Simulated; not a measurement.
**MgO: density, localisation and related maps**

Input file:

```
crystal:
  lattice:
    - [3.4947663887, 0.0, 0.0]
    - [1.7473831944, -3.0265564729, -4.1947132255]
    - [1.7473831943, 3.0265564729, -4.1947132255]
  atoms:
    - { symbol: Mg, position: [0.8785072964, 0.4482608532, 0.7947245541] }
    - { symbol: Mg, position: [0.3785072964, 0.9482608532, 0.2947245541] }
    - { symbol: Mg, position: [0.1285072964, 0.5447245541, 0.1982608532] }
    - { symbol: Mg, position: [0.6285072964, 0.0447245541, 0.6982608532] }
    - { symbol: O, position: [0.6196718646, 0.70011472, 0.0605415508] }
    - { symbol: O, position: [0.1196718646, 0.20011472, 0.5605415508] }
    - { symbol: O, position: [0.3696718646, 0.3105415508, 0.95011472] }
    - { symbol: O, position: [0.8696718646, 0.8105415508, 0.45011472] }
basis:
  ecutwfc: 520.0
kpoints:
  mp_grid: { grid: [8, 8, 8] }
hamiltonian:
  xc: pbesol
  pseudopotentials: { kind: paw, paw: { folder: soft_1 } }
scf:
  occupations: { method: gaussian, width: 0.05 }
output:
  forces: true
  stress: true
  eigenvalues: true
  write_density: true
  write_potential: true
  elf: true
  volumetric_format: npy
```

Launched as:

```sh
dft run input.yaml --threads 2 --pin off --max-ram 4096MiB --backend cpu --events-out ev --progress --plain --runs-dir out
```

Space group Cmc2₁; a point of a scan over the structure, not its minimum; a structure from a database of computed crystals, not necessarily the ambient phase; not relaxed (largest force 1.0 eV/Å); PAW files of the earlier set (soft_1).

Method: DFT PBEsol, scalar-relativistic, plane waves, PAW.

The density is the valence pseudo-density of a PAW calculation; it isn't the true density close to the nuclei.

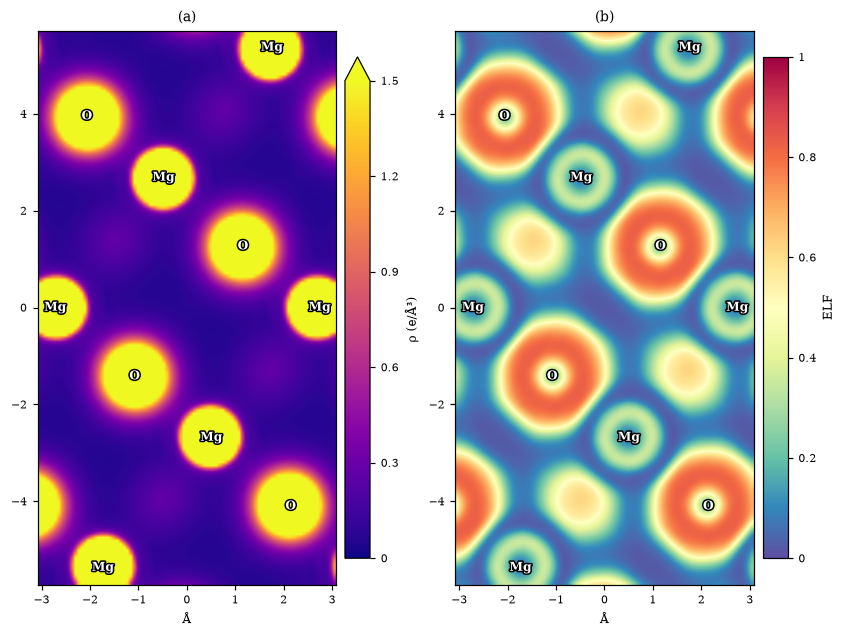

Figure 1. (a) valence charge density (pseudo); (b) ELF on the (110) plane of the calculation cell.

**Interpret the plot.**

The plane passes through Mg and O nuclei. Mg–O (2.02 Å): ρ is about 0.4 e/Å³ halfway; the ELF peaks at about 0.85 in the valence shell of O, 0.6 Å from its nucleus, and is about 0.35 at the midpoint; an ionic contact with no shared pair. Between the atoms the lowest density in this plane is 0.06 e/Å³.

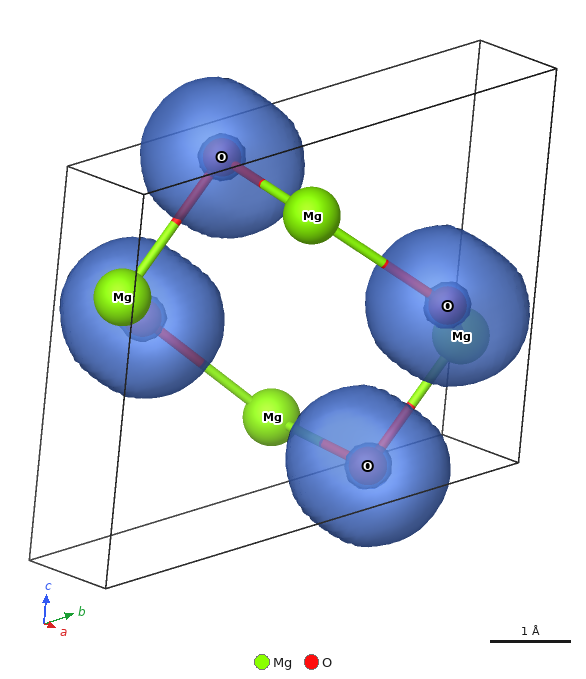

Figure 2. Isosurface of the electron localisation function at 0.6 (blue), seen slightly off an axis. Only the valence region is drawn (cores and ρ < 0.01 e/Å³ removed). Sticks mark near contacts.

**Describe the localisation domains.**

The ELF exceeds this value in four regions wrapped around O (the valence shell of each), counted in one cell of 8 atoms. Any copies at cell faces, edges or corners count once. Along the contacts the grid gives the following. Mg–O (1.96 Å): the ELF peaks at about 0.85 in the valence shell of O, 0.7 Å from its nucleus, and is about 0.35 at the midpoint: a largely ionic contact.

**Does the calculation make it a metal, or give it a gap?**

It is gapped, with a Kohn–Sham gap of 3.2 eV on the k-point mesh, an upper bound to the gap of this method.

The PBEsol single point behind this (8 atoms in its input) took 55 s of wall time on 2 threads of Arm Neoverse N1, with a peak memory of 0.56 GiB. The host was shared with other jobs. The program was a development build.
